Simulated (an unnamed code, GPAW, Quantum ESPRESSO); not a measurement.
# Bands by layer and vacuum level of monolayer Ta2CS2, part 4 of 8

Aim: the bands that angle-resolved photoemission would see on monolayer Ta2CS2, and the vacuum level. Spin–orbit coupling is left out of the bands unless a step names it.

unnamed code, Quantum ESPRESSO 7.5 and GPAW 26.7.0; DFT, LDA, plane-wave PAW, default files, scalar-relativistic (the session's first sound run).

So far, work function, upper face (eV): step 3 (relaxation) 5.54; step 4 (bands by layer) 5.54.

## (5) Quantum ESPRESSO: self-consistent run

This step: DFT, LDA, plane waves, ultrasoft GBRV pseudopotentials, scalar-relativistic (Quantum ESPRESSO 7.5).

The main run's cell is run in Quantum ESPRESSO, with other potentials, to see which digits hang on the program.

scf.in reads:

```
&control
  calculation = 'scf'
  prefix = 'pes'
  outdir = './tmp'
  pseudo_dir = './pp'
  tprnfor = .true.
/
&system
  ibrav = 0
  nat = 5
  ntyp = 3
  ecutwfc = 40.0
  ecutrho = 200.0
  occupations = 'smearing'
  nbnd = 29
  smearing = 'fd'
  degauss = 0.00367
/
&electrons
  conv_thr = 3e-08
  mixing_beta = 0.3
  electron_maxstep = 120
  mixing_mode = 'local-TF'
/
ATOMIC_SPECIES
S 32.0600 s_lda_v1.4.uspp.F.UPF
Ta 180.9479 ta_lda_v1.uspp.F.UPF
C 12.0110 c_lda_v1.2.uspp.F.UPF
CELL_PARAMETERS angstrom
 3.196971405 -0.000000000 -0.000000000
 -1.598485703 2.768658452 -0.000000000
 -0.000000000 -0.000000000 20.574468979
ATOMIC_POSITIONS crystal
S 0.666666667 0.333333333 0.635632637
Ta 0.333333333 0.666666667 0.556960625
C 0.000000000 -0.000000000 0.500000000
Ta 0.666666667 0.333333333 0.443039375
S 0.333333333 0.666666667 0.364367363
K_POINTS automatic
12 12 1 0 0 0
```

Started as:

```sh
$ OMP_NUM_THREADS=1 mpirun -n 4 pw.x -nk 4 -in scf.in > scf.out
```

What it wrote:

```text
Program PWSCF v.7.5 starts

     This program is part of the open-source Quantum ESPRESSO suite
     for quantum simulation of materials; please cite
         "P. Giannozzi et al., J. Phys.:Condens. Matter 21 395502 (2009);
         "P. Giannozzi et al., J. Phys.:Condens. Matter 29 465901 (2017);
         "P. Giannozzi et al., J. Chem. Phys. 152 154105 (2020);
          URL
     in publications or presentations arising from this work. More details at

     Parallel version (MPI & OpenMP), running on       4 processor cores
     Number of MPI processes:                 4
     Threads/MPI process:                     1

     MPI processes distributed on     1 nodes
     19441 MiB available memory on the printing compute node when the environment starts

     Current dimensions of program PWSCF are:
     Max number of different atomic species (ntypx) = 10
     Max number of k-points (npk) =  40000
     Max angular momentum in pseudopotentials (lmaxx) =  4
     Message from routine setup:
     using ibrav=0 with symmetry is DISCOURAGED, use correct ibrav instead

     K-points division:     npool     =       4
     Subspace diagonalization in iterative solution of the eigenvalue problem:
     a serial algorithm will be used

     G-vector sticks info
     --------------------
     sticks:   dense  smooth     PW     G-vecs:    dense   smooth      PW
     Sum         499     397    121                58813    41809    7167

     Using Slab Decomposition

     bravais-lattice index     =            0
     lattice parameter (alat)  =       6.0414  a.u.
     unit-cell volume          =    1228.9476 (a.u.)^3
     number of atoms/cell      =            5
     number of atomic types    =            3
     number of electrons       =        42.00
     number of Kohn-Sham states=           29
     kinetic-energy cutoff     =      40.0000  Ry
     charge density cutoff     =     200.0000  Ry
     scf convergence threshold =      3.0E-08
     mixing beta               =       0.3000
     number of iterations used =            8  local-TF  mixing
     Exchange-correlation= SLA  PZ   NOGX NOGC
                           (   1   1   0   0   0   0   0)

     celldm(1)=   6.041400  celldm(2)=   0.000000  celldm(3)=   0.000000
     celldm(4)=   0.000000  celldm(5)=   0.000000  celldm(6)=   0.000000

     crystal axes: (cart. coord. in units of alat)
               a(1) = (   1.000000  -0.000000  -0.000000 )
               a(2) = (  -0.500000   0.866025  -0.000000 )
               a(3) = (  -0.000000  -0.000000   6.435612 )

     reciprocal axes: (cart. coord. in units 2 pi/alat)
               b(1) = (  1.000000  0.577350  0.000000 )
               b(2) = (  0.000000  1.154701  0.000000 )
               b(3) = (  0.000000  0.000000  0.155385 )

     PseudoPot. # 1 for S  read from file:
     ./pp/s_lda_v1.4.uspp.F.UPF
     Pseudo is Ultrasoft + core correction, Zval =  6.0
     Generated by new atomic code, or converted to UPF format
     Using radial grid of  907 points,  6 beta functions with:
                l(1) =   0
                l(2) =   0
                l(3) =   1
                l(4) =   1
                l(5) =   2
                l(6) =   2
     Q(r) pseudized with  8 coefficients,  rinner =    1.300   1.300   1.300
                                                       1.300   1.300

     PseudoPot. # 2 for Ta read from file:
     ./pp/ta_lda_v1.uspp.F.UPF
     Pseudo is Ultrasoft + core correction, Zval = 13.0
     Generated by new atomic code, or converted to UPF format
     Using radial grid of  921 points,  7 beta functions with:
                l(1) =   0
                l(2) =   0
                l(3) =   1
                l(4) =   1
                l(5) =   2
                l(6) =   2
                l(7) =   3
     Q(r) pseudized with  6 coefficients,  rinner =    1.300   1.300   1.300
                                                       1.300   1.300   1.300
                                                       1.300

     PseudoPot. # 3 for C  read from file:
     ./pp/c_lda_v1.2.uspp.F.UPF
     Pseudo is Ultrasoft + core correction, Zval =  4.0
     Generated by new atomic code, or converted to UPF format
     Using radial grid of  721 points,  4 beta functions with:
                l(1) =   0
                l(2) =   0
                l(3) =   1
                l(4) =   1
     Q(r) pseudized with  8 coefficients,  rinner =    1.100   1.100   1.100

     atomic species   valence    mass     pseudopotential
     S                 6.00    32.06000     S ( 1.00)
     Ta               13.00   180.94790     Ta( 1.00)
     C                 4.00    12.01100     C ( 1.00)

     12 Sym. Ops., with inversion, found

   Cartesian axes

     site n.     atom                  positions (alat units)
         1        S      tau(   1) = (   0.5000000   0.2886751   4.0906853  )
         2        Ta     tau(   2) = (  -0.0000000   0.5773503   3.5843827  )
         3        C      tau(   3) = (   0.0000000  -0.0000000   3.2178062  )
         4        Ta     tau(   4) = (   0.5000000   0.2886751   2.8512297  )
         5        S      tau(   5) = (  -0.0000000   0.5773503   2.3449271  )

     number of k points=    19  Fermi-Dirac smearing, width (Ry)=  0.0037
                       cart. coord. in units 2pi/alat
        k(    1) = (   0.0000000   0.0000000   0.0000000), wk =   0.0138889
        k(    2) = (   0.0000000   0.0962250   0.0000000), wk =   0.0833333
        k(    3) = (   0.0000000   0.1924501   0.0000000), wk =   0.0833333
        k(    4) = (   0.0000000   0.2886751   0.0000000), wk =   0.0833333
        k(    5) = (   0.0000000   0.3849002   0.0000000), wk =   0.0833333
        k(    6) = (   0.0000000   0.4811252   0.0000000), wk =   0.0833333
        k(    7) = (   0.0000000  -0.5773503   0.0000000), wk =   0.0416667
        k(    8) = (   0.0833333   0.1443376   0.0000000), wk =   0.0833333
        k(    9) = (   0.0833333   0.2405626   0.0000000), wk =   0.1666667
        k(   10) = (   0.0833333   0.3367877   0.0000000), wk =   0.1666667
        k(   11) = (   0.0833333   0.4330127   0.0000000), wk =   0.1666667
        k(   12) = (   0.0833333   0.5292377   0.0000000), wk =   0.1666667
        k(   13) = (   0.1666667   0.2886751   0.0000000), wk =   0.0833333
        k(   14) = (   0.1666667   0.3849002   0.0000000), wk =   0.1666667
        k(   15) = (   0.1666667   0.4811252   0.0000000), wk =   0.1666667
        k(   16) = (   0.1666667   0.5773503   0.0000000), wk =   0.0833333
        k(   17) = (   0.2500000   0.4330127   0.0000000), wk =   0.0833333
[...]
estimated scf accuracy    <       0.00017218 Ry

     iteration # 11     ecut=    40.00 Ry     beta= 0.30
     Davidson diagonalization with overlap
     ethr =  4.10E-07,  avg # of iterations =  5.4

     negative rho (up, down):  1.905E-01 0.000E+00

     total energy              =    -343.91020914 Ry
     estimated scf accuracy    <       0.00011526 Ry

     iteration # 12     ecut=    40.00 Ry     beta= 0.30
     Davidson diagonalization with overlap
     ethr =  2.74E-07,  avg # of iterations =  1.9

     negative rho (up, down):  1.897E-01 0.000E+00

     total energy              =    -343.91022682 Ry
     estimated scf accuracy    <       0.00002901 Ry

     iteration # 13     ecut=    40.00 Ry     beta= 0.30
     Davidson diagonalization with overlap
     ethr =  6.91E-08,  avg # of iterations =  5.9

     negative rho (up, down):  1.898E-01 0.000E+00

     total energy              =    -343.91023505 Ry
     estimated scf accuracy    <       0.00001142 Ry

     iteration # 14     ecut=    40.00 Ry     beta= 0.30
     Davidson diagonalization with overlap
     ethr =  2.72E-08,  avg # of iterations =  2.1

     negative rho (up, down):  1.897E-01 0.000E+00

     total energy              =    -343.91023712 Ry
     estimated scf accuracy    <       0.00000022 Ry

     iteration # 15     ecut=    40.00 Ry     beta= 0.30
     Davidson diagonalization with overlap
     ethr =  5.36E-10,  avg # of iterations =  4.5

     negative rho (up, down):  1.897E-01 0.000E+00

     total energy              =    -343.91023723 Ry
     estimated scf accuracy    <       0.00000008 Ry

     iteration # 16     ecut=    40.00 Ry     beta= 0.30
     Davidson diagonalization with overlap
     ethr =  1.94E-10,  avg # of iterations =  2.5

     negative rho (up, down):  1.897E-01 0.000E+00

     End of self-consistent calculation

          k = 0.0000 0.0000 0.0000 (  5167 PWs)   bands (ev):

   -66.0468 -65.9988 -32.9120 -32.4430 -32.4430 -32.3682 -32.3600 -32.3600
   -12.4394 -11.7223  -9.5366  -5.1901  -2.7405  -2.7405  -1.7357   0.0644
     0.2106   0.2106   1.6499   1.6499   2.1257   2.3022   2.3022   4.2713
     4.2713   4.5434   5.6392   5.6392   6.8788

          k = 0.0000 0.0962 0.0000 (  5197 PWs)   bands (ev):

   -66.0444 -65.9978 -32.9025 -32.4928 -32.4551 -32.3898 -32.3634 -32.3544
   -12.3007 -11.6379  -9.5379  -5.0202  -3.0569  -2.6707  -1.4188  -0.6260
     0.2472   0.4076   0.9877   1.1862   1.8285   2.6654   2.7675   4.2359
     4.4633   4.9196   5.4927   5.6759   7.1464

          k = 0.0000 0.1925 0.0000 (  5221 PWs)   bands (ev):

   -66.0376 -65.9952 -32.8793 -32.6002 -32.4862 -32.4645 -32.3741 -32.3454
   -11.9111 -11.4027  -9.5453  -4.5552  -3.4481  -2.5107  -1.5656  -1.1045
    -0.3342   0.1842   0.4859   0.8000   1.2749   2.9676   3.1823   4.2906
     4.9680   5.0908   5.7030   6.2308   7.7087

          k = 0.0000 0.2887 0.0000 (  5225 PWs)   bands (ev):

   -66.0278 -65.9920 -32.8636 -32.7286 -32.5458 -32.5259 -32.3910 -32.3503
   -11.3545 -11.0733  -9.5392  -4.1303  -3.4468  -2.3941  -2.3424  -1.8064
    -0.8546  -0.0273   0.1914   0.6314   0.7581   3.3784   3.6314   4.2345
     5.1526   5.5961   5.9601   7.3492   7.9709

          k = 0.0000 0.3849 0.0000 (  5260 PWs)   bands (ev):

   -66.0173 -65.9896 -32.9012 -32.8333 -32.5812 -32.5636 -32.4093 -32.3674
   -10.8087 -10.7386  -9.4081  -4.4224  -3.1138  -2.6750  -2.4181  -2.3892
    -1.4209  -0.0958   0.0320   0.1429   0.7775   4.0329   4.0631   4.2965
     5.6030   5.6460   6.5664   7.8719   8.5508

          k = 0.0000 0.4811 0.0000 (  5266 PWs)   bands (ev):

   -66.0086 -65.9888 -32.9736 -32.8917 -32.5903 -32.5655 -32.4234 -32.3910
[...]
5.7751   6.1065   6.9226   7.8123   8.2747

          k = 0.0000-0.5774 0.0000 (  5236 PWs)   bands (ev):

[...]
5.8614   6.2195   7.0335   7.3980   8.0256

          k = 0.0833 0.1443 0.0000 (  5214 PWs)   bands (ev):

[...]
4.7381   5.1416   5.5343   5.9707   7.5515

          k = 0.0833 0.2406 0.0000 (  5230 PWs)   bands (ev):

[...]
5.1753   5.2729   5.5994   6.9438   8.1016

          k = 0.0833 0.3368 0.0000 (  5226 PWs)   bands (ev):

[...]
5.2682   5.7338   6.1828   7.6300   8.2861

          k = 0.0833 0.4330 0.0000 (  5250 PWs)   bands (ev):

[...]
5.5595   6.0427   6.5758   8.0027   8.5698

          k = 0.0833 0.5292 0.0000 (  5246 PWs)   bands (ev):

[...]
5.9675   6.2202   6.6896   7.6519   8.3101

          k = 0.1667 0.2887 0.0000 (  5236 PWs)   bands (ev):

[...]
5.3553   5.7452   5.8270   7.3047   8.3628

          k = 0.1667 0.3849 0.0000 (  5245 PWs)   bands (ev):

[...]
5.6142   6.0983   6.4304   7.5030   8.4381

          k = 0.1667 0.4811 0.0000 (  5275 PWs)   bands (ev):

[...]
5.7654   6.3244   6.5519   8.0381   8.3548

          k = 0.1667 0.5774 0.0000 (  5272 PWs)   bands (ev):

[...]
6.0801   6.1379   6.6407   7.9483   8.1546

          k = 0.2500 0.4330 0.0000 (  5284 PWs)   bands (ev):

[...]
-10.2781 -10.2604  -9.2438  -4.2706  -3.4739  -2.8155  -2.6383  -2.0039
    -1.4533  -1.4307  -1.0115  -0.5221   2.4187   2.6213   4.8028   5.3504
     5.5400   6.3772   7.3057   7.3936   8.4516

          k = 0.2500 0.5292 0.0000 (  5300 PWs)   bands (ev):

   -65.9988 -65.9905 -32.9104 -32.8525 -32.7661 -32.5995 -32.4677 -32.4071
   -10.1384 -10.0767  -9.0746  -4.4093  -3.5894  -2.8586  -2.7346  -1.8480
    -1.7181  -1.4074  -1.1218  -0.8081   2.3585   3.4022   4.4744   5.1260
     5.5935   6.1005   7.5001   7.8803   8.4273

          k = 0.3333 0.5774 0.0000 (  5298 PWs)   bands (ev):

   -65.9937 -65.9937 -32.8587 -32.8375 -32.8375 -32.6318 -32.4361 -32.4361
   -10.0208 -10.0208  -9.0848  -3.8945  -3.8945  -3.0272  -2.9660  -1.7898
    -1.5090  -1.5090  -1.1489  -1.1489   3.2854   3.3371   3.3371   5.5730
     5.6004   5.6004   7.7310   8.4075   8.5760

     the Fermi energy is     2.3876 ev

!    total energy              =    -343.91023724 Ry
     estimated scf accuracy    <       0.00000001 Ry
     smearing contrib. (-TS)   =      -0.00107720 Ry
     internal energy E=F+TS    =    -343.90916005 Ry

     The total energy is F=E-TS. E is the sum of the following terms:
     one-electron contribution =   -2217.08289977 Ry
     hartree contribution      =    1110.55791650 Ry
     xc contribution           =    -104.85888338 Ry
     ewald contribution        =     867.47470660 Ry

     convergence has been achieved in  16 iterations

     negative rho (up, down):  1.897E-01 0.000E+00

     Forces acting on atoms (cartesian axes, Ry/au):

     atom    1 type  1   force =     0.00000000    0.00000000    0.00606787
     atom    2 type  2   force =    -0.00000000   -0.00000000    0.00385479
     atom    3 type  3   force =     0.00000000    0.00000000    0.00000000
     atom    4 type  2   force =    -0.00000000   -0.00000000   -0.00385479
     atom    5 type  1   force =     0.00000000    0.00000000   -0.00606787

     Total force =     0.010166     Total SCF correction =     0.000558

     XML data file, charge density, pseudopotentials, collected wavefunctions

     Called by init_run:

     Called by electrons:

     Called by c_bands:

     Called by *egterg:

     Called by h_psi:

     General routines

     Parallel routines

=------------------------------------------------------------------------------=
   JOB DONE.
=------------------------------------------------------------------------------=
```

This step gave:

```yaml
free_energy: -4679.1371 eV
fermi_energy: 2.388 eV
```

## (6) Quantum ESPRESSO: planar potential

pp.x writes the bare plus Hartree potential and average.x takes its planar mean, whose flat part in the vacuum is the vacuum level.

pp.in reads:

```
&inputpp
  prefix = 'pes'
  outdir = './tmp'
  filplot = 'v.dat'
  plot_num = 11
/
```

average.in reads:

```
1
v.dat
1.0
400
3
3.779
```

Started as:

```sh
$ OMP_NUM_THREADS=1 pp.x -in pp.in > pp.out
$ OMP_NUM_THREADS=1 average.x < average.in > average.out
```

What it wrote:

```text
[banner, memory and clock lines left out]
Program POST-PROC v.7.5 starts

          URL

     ./tmp/pes.save/

     IMPORTANT: XC functional enforced from input :
     Exchange-correlation= PZ
                           (   1   1   0   0   0   0   0)
     Any further DFT definition will be discarded
     Please, verify this is what you really want

     G-vector sticks info

     negative rho (up, down):  1.897E-01 0.000E+00

     Calling punch_plot, plot_num =  11
     Writing data to file  v.dat
     Message from routine chdens:
     namelist plot not found or invalid, exiting
```

This step gave:

```yaml
work_function_upper_face: 5.545 eV
work_function_lower_face: 5.545 eV
```

From the Fermi level. Table of planar mean, electrostatic potential by z:

| z (Å) | planar mean, electrostatic potential (eV) |
| --- | --- |
| 0 | 5.54 |
| 2 | 5.54 |
| 4 | 5.54 |
| 6 | 5.11 |
| 8 | -7.60 |
| 10 | -9.87 |
| 12 | -6.95 |
| 14 | 2.80 |
| 16 | 5.54 |
| 18 | 5.54 |
| 20 | 5.54 |

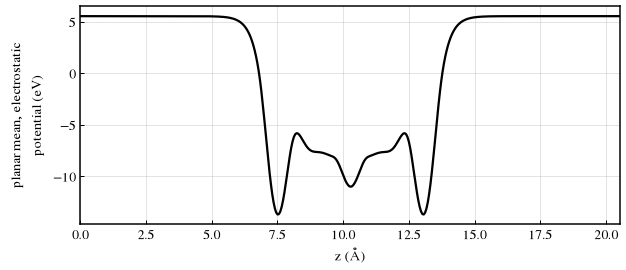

Planar mean, electrostatic potential against z.

(Continued in part 5 of 8.)

[Logs are printed without paths, hosts, clocks, repeated set-up lines and the standing remarks that a program may print on its own settings, such as how far it seeks lower states.]

[Hosts, paths, dates, database ids (printed as entryN), source tags and the programs' standing remarks are cut or masked in the printed files.]

[Maps of the electrostatic potential energy from the unnamed code leave out the sawtooth potential of an applied field or a dipole correction, so their vacuum need not be flat; work functions include it.]
